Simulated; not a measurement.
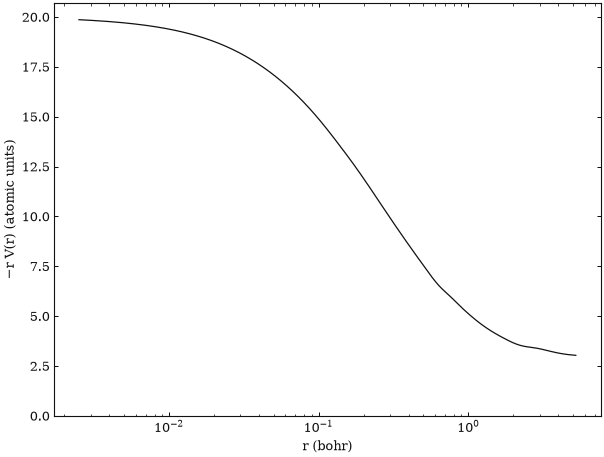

The plot shows the screened charge −r V(r) of the Kohn-Sham potential of spin up for an atom or ion. Method: non-relativistic Kohn-Sham, PBEsol, spin-polarised, spherical densities, point nucleus; computed with the in-house radial solver.

Estimate the nuclear charge and the net charge, and name the species.

Answer. The curve was computed for Ca³⁺ (Z = 20) in [Ne] 3s2 3p5 (high spin). Close to the nucleus it reaches 19.9, near the nuclear charge 20. It falls through 11.5, midway between the nuclear and the ionic charge, at r = 0.22 bohr, and stands at 3.04 at the end of the plot (r = 5.2 bohr); the net charge is +3. The exact potential would level off one unit above the net charge. The configuration can't be read off this curve.

Run time: the run behind this took 0.16 s (wall time) on one thread (processor not recorded).
